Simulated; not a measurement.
# MgF2 (P4_2/mnm): Na_Mg, q = +1, part 2 of 2

How does the lattice of MgF2 (P4_2/mnm) respond to Na_Mg at charge +1, and which states lie at the filling edge? The model is a cell of 72 host atoms with 1 Mg taken out and 1 Na put in.

Plane-wave PAW DFT, PBEsol; relaxation and single points of a defect supercell at fixed charge in a uniform background.

So far: Starting point; Geometry, PBEsol.

### Step 3. Single point on the relaxed structure

Level of this step: plane-wave PAW DFT, PBEsol; single point of a charged defect supercell on the structure relaxed with PBEsol; PAW set soft_1.

The relaxed structure is kept and the sampling changed to a 2×2×2 shifted mesh. This run also reports how far each state near the gap is spread.

The sampling is now a 2×2×2 shifted mesh.

Input file qp1.point/input.yaml:

```yaml
crystal:
  checkpoint: "../qp1.relax.run"
  host: checkpoint
total_charge: 1
basis:
  ecutwfc: 420
  xc_grid: 2
hamiltonian:
  xc: pbesol
  pseudopotentials: { kind: paw, paw: { folder: soft_1 }, xc_functional: pbe }
kpoints:
  mp_grid: { grid: [2, 2, 2], shift: [0.5, 0.5, 0.5] }
scf:
  occupations: { method: fermi_dirac, width: 0.01 }
  max_iter: 100
output:
  forces: true
  eigenvalues: true
  charged_corrections:
    epsilon: [2.03, 2.03, 2.06]
    static_epsilon: [5.73, 5.73, 4.84]
    defect_position: [0.5, 0.5, 0.666667]
  eigenstates: { localisation: true }
  populations: true
  band_densities: [{ bands: [v1, v1] }, { bands: [c1, c1] }]
  write_density: true
  write_potential: true
  volumetric_format: npy
  elf: true
checkpoint:
  read: "../qp1.relax.run"
  write: "../qp1.point.run"
  compress: false
  write_wavefunctions: false
  write_every: 100000
```

Command:

```sh
> dft run input.yaml --threads 4 --pin off --max-ram 15073MiB --backend cpu --events-out ev --progress --plain --runs-dir out
```

Numbers of over 12 decimals in the logs are rounded to 6 here.

Output:

```text
[...]
crystal.checkpoint: the structure is that of <dir>, a `relax` run, at its step 5: its result, under pbesol at a charge of 1 e; 72 atoms read, 0 with a starting moment; crystal.structure_sha256 for this input is
[...]
Crystal: 72 atoms, lattice volume = 791.292 Å³
Basis set: ecut = 420 eV, 15483 PW (Γ), exchange–correlation on 128×128×128 points (8 copies of the dense FFT grid, shifted against one another)
Bands: 359, of which v1, the nominal top of the filled ones, is band 287 counted from 1 (286 counted from 0)
Symmetry: 1 space group operations
[...]
k-points: 4 of 8 (time reversal used)
[...]
SCF iter  13: F=-83990.371510 eV  HF=-83990.371511 eV  |F-HF|=7.31e-8  |Δ(HF+E_count)|=   7.67e-9  Δρ=3.36e-6  dr2=8.73e-8  ethr=1.74e-11  ⟨swp⟩=6.0  Hψ=7878  notcnv=0
SCF 1 converged in 13 iterations: F = -83990.371510 eV  dr2 = 8.73e-8
[...]
SCF converged after 13 iterations
Free energy (F): -83990.371510 eV
[...]
Internal energy: -83990.371208 eV  (E = F + TS)
E sigma→0 (E₀):  -83990.371359 eV
Entropy (-TS):   -0.000303 eV (-0.004 meV/atom)
Fermi energy:    1.883634 eV
[...]
--- Forces (eV/Å), atoms counted from 1 ---
  atom   1  Mg    -0.00158624     0.00081985    -0.00831847
  atom   2  Mg     0.00438023     0.00199055     0.00710543
  [... 12 atoms left out ...]
  atom  15  F     -0.00258515    -0.00114153     0.00492619
  [... 12 atoms left out ...]
  atom  28  F     -0.01542300    -0.00649181     0.00164499
  [... 5 atoms left out ...]
  atom  34  F      0.00657197     0.01541636    -0.00152451
  [... 13 atoms left out ...]
  atom  48  F     -0.00480905    -0.01678773     0.00081698
  [... 4 atoms left out ...]
  atom  53  F      0.00081815     0.00522162    -0.00127438
  atom  54  F      0.01716205     0.00490045    -0.00020460
  [... 1 atom left out ...]
  atom  56  Mg    -0.00955141    -0.00884945     0.00584846
  [... 5 atoms left out ...]
  atom  62  Mg     0.00918840     0.01064581    -0.00659321
  [... 5 atoms left out ...]
  atom  68  Na     0.00068010     0.00011129    -0.00019300
  [... 2 atoms left out ...]
  atom  71  F      0.00385416     0.00370538    -0.00433497
  [... 1 atom left out ...]
  max |Σ_I F_I| component: 4.52e-5 eV/Å
[...]
F Makov-Payne    = n/a  (the rows are of the electrons' constant alone; dft place-levels tells what screens the charge)
[...]
--- Band table (eV) ---
[...]
[... further k-points left out ...]
--- Löwdin populations: 72 sites ---
  site symbol       q [e]
     0     Mg      8.3410
     1     Mg      8.3411
  [... 12 atoms left out ...]
    14      F      7.6981
  [... 12 atoms left out ...]
    27      F      7.6929
  [... 5 atoms left out ...]
    33      F      7.6929
  [... 13 atoms left out ...]
    47      F      7.6929
  [... 4 atoms left out ...]
    52      F      7.7481
    53      F      7.6928
  [... 1 atom left out ...]
    55     Mg      8.3362
  [... 5 atoms left out ...]
    61     Mg      8.3362
  [... 5 atoms left out ...]
    67     Na      8.2339
  [... 2 atoms left out ...]
    70      F      7.6978
  [... 1 atom left out ...]
  spilling = 0.004011 (of n_electrons = 574.000000)
--- Band densities, each state counted as filled ---
  window                                       electrons  max residual (eV)  cut levels
  bands: [v1, v1]                               2.000000             2.3e-9           0
  bands: [c1, c1]                               2.000000             1.1e-6           0
```

Run time: 2.1 min. Hardware: 4 threads of Arm Neoverse V1, shared host; peak memory 4.9 GiB; 8.3 min of CPU time.

Under PBEsol at a 2×2×2 shifted mesh the largest force component on this structure is 0.02 eV/Å.

From eigenstates.tsv, first k-point; energies on the run's zero. The participation number counts the atoms that a state is spread over, of 72; bands count from 0.

```csv
spin,band,energy (eV),occupation,participation,largest share on,share
both,281,1.703,2.00,24.3,F28,0.08
both,282,1.708,2.00,17.3,F54,0.10
both,283,1.724,2.00,20.1,F34,0.10
both,284,1.794,2.00,18.4,F28,0.10
both,285,1.796,2.00,17.5,F48,0.12
both,286,1.812,2.00,12.0,F71,0.18
both,287,1.954,0.00,35.7,F28,0.06
both,288,9.698,0.00,69.9,F11,0.02
both,289,10.877,0.00,55.4,F33,0.03
both,290,10.949,0.00,53.6,F65,0.03
both,291,11.029,0.00,58.3,F11,0.03
```

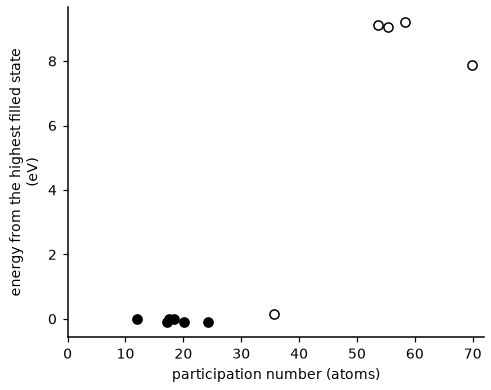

States next to the filling edge at the first k-point: energy against spread. Filled marks are occupied, open marks empty.

Under PBEsol at the first k-point of a 2×2×2 shifted mesh, the highest filled state is spread over 12 of 72 atoms, and the lowest empty one, 0.14 eV above it, is spread over 36 of 72 atoms.

Valence electrons by atom (Löwdin), nearest atoms first, with the excess over far atoms of the same element, which can also hold differences between inequivalent host sites (the log counts sites from 0):

```csv
atom,distance from the centre (Å),electrons,excess
Na68,0.01,8.234,-
F15,2.12,7.698,-0.054
F71,2.12,7.698,-0.054
F54,2.19,7.693,-0.059
F48,2.20,7.693,-0.059
F34,2.20,7.693,-0.059
F28,2.20,7.693,-0.059
Mg56,3.07,8.336,-0.005
```

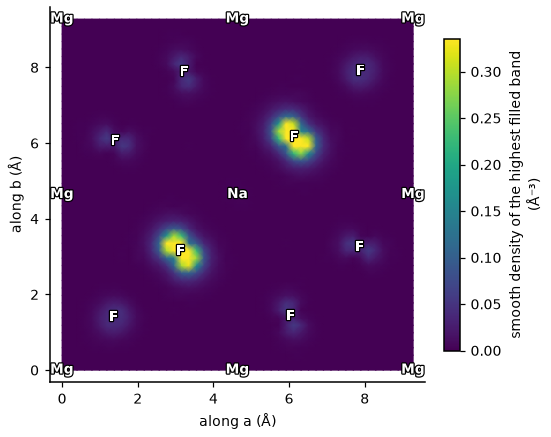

Smooth density of the highest filled band in the ab plane at fractional z = 0.667, through the centre, with atoms of Mg and F and Na within 0.45 Å of it.

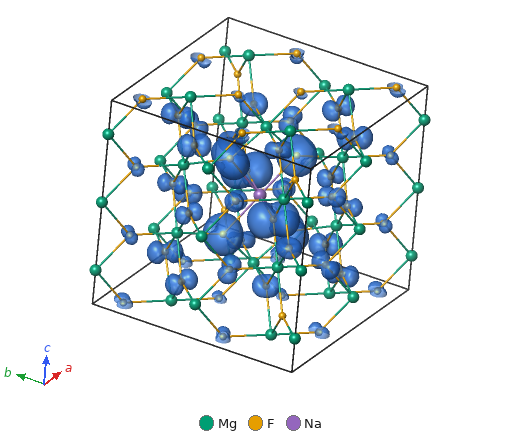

Surface of smooth density of the highest filled band = 0.012 Å⁻³, which holds about 70 % of the integral of its size.

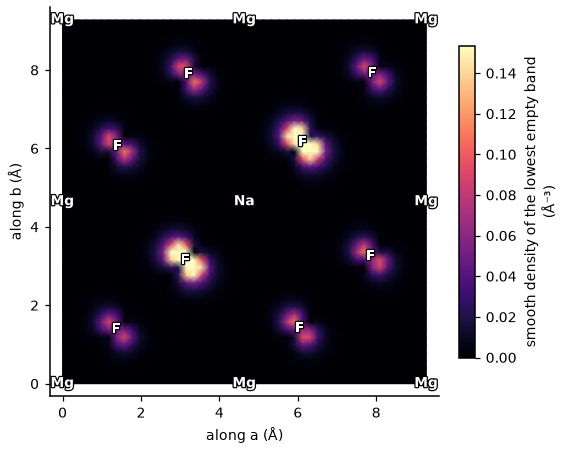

Smooth density of the lowest empty band in the ab plane at fractional z = 0.667, through the centre, with atoms of Mg and F and Na within 0.45 Å of it.

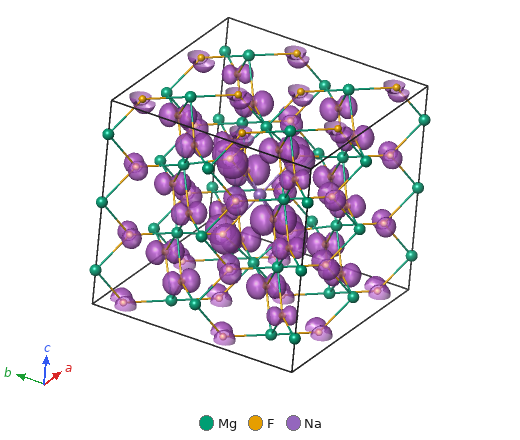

Surface of smooth density of the lowest empty band = 0.011 Å⁻³, which holds about 70 % of the integral of its size.

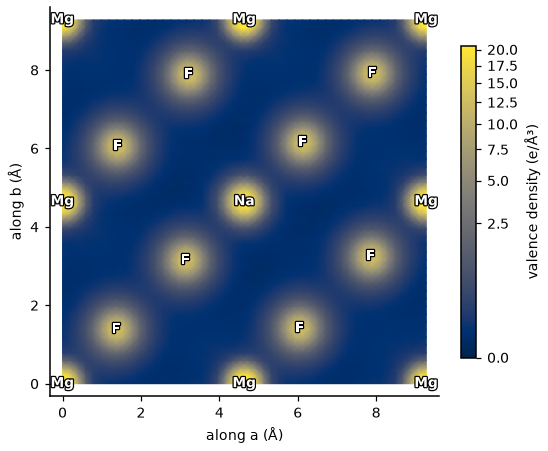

Valence density in the ab plane at fractional z = 0.667, through the centre, with atoms of Mg and F and Na within 0.45 Å of it. It is the smooth field of the valence electrons, not physical close to the nuclei. The colour scale is stretched toward low values.

From the caveats of place-levels on the PBEsol run of this state at a 2×2×2 shifted mesh, each cut to its opening words:

- charge +1: it parts from the run at its places by a charge that spreads by about 4.3 Å along one vector (1.6 Å or more is wide), by its potential at epsilon [2.03, 2.03, [...]
- charge +1: a band-filling correction moves a carrier to the host's band edge, which changes its energy by -0.313 eV
- charge +1: its alignment with the host at atomic sites is doubtful: the mean over the far sites moves by +0.0606 eV from their farther parts to their nearer, more than [...]

### Step 4. Results

* charge: +1
* total moment: none, the run has no spin polarisation
* energy gained in the first finished relaxation of this state as set up: 1.59 eV, from the randomly displaced start
* largest displacement from the ideal sites: 0.20 Å
* neighbours of Na68: F 2.12, F 2.12, F 2.20, F 2.20, F 2.20, F 2.20 Å
* move of Na68 off its site: 0.00 Å
* highest filled state at the first k-point: spread over 12 of 72 atoms
* lowest empty state at the first k-point: 0.14 eV above it, spread over 36 of 72 atoms

In words: At charge +1 the cell relaxes by 1.59 eV from its start (a figure that depends in part on that start) in its first finished relaxation; after the last one (PBEsol) atoms stand up to 0.20 Å from the ideal sites; at the first k-point the highest filled state is spread over 12 of 72 atoms and the lowest empty one lies 0.14 eV above it. place-levels (PBEsol) holds charge +1 at 0 μB (lowest) and 2 μB (0.07 eV over the lowest), and puts (+1/0) at 0.00 eV (with band filling) above the valence top, with a gap of 6.89 eV. The energy fell by 1.589 eV from the randomly displaced start; against the sites as typed, F28 ends farthest off, by 0.20 Å, once the mean shift is taken out. Against a neutral run at the same places, place-levels reads the difference in charge as wide (4.32 Å where it is widest against the cell, wide from 1.59 Å); the carrier so read can be that of either run. Under PBEsol at a 2×2×2 shifted mesh, the place-levels run that reads this state adds a band-filling term of -0.31 eV, which it does where it finds carriers beyond a band edge of the host. Limits: PBEsol makes the gap too small and tends to spread out bound carriers.

[Logs are printed without paths, hosts, clocks, repeated set-up lines and the standing remarks that a program may print on its own settings, such as how far it seeks lower states.]

[Hosts, paths, dates, database ids (printed as entryN), source tags and the programs' standing remarks are cut or masked in the printed files.]

[A defect's name tells the site on which it was built; relaxed atoms can leave that site.]

[For some hosts the program warned that the k-mesh of the response run may be too coarse for force constants and the static dielectric constant; such warnings are not shown here.]
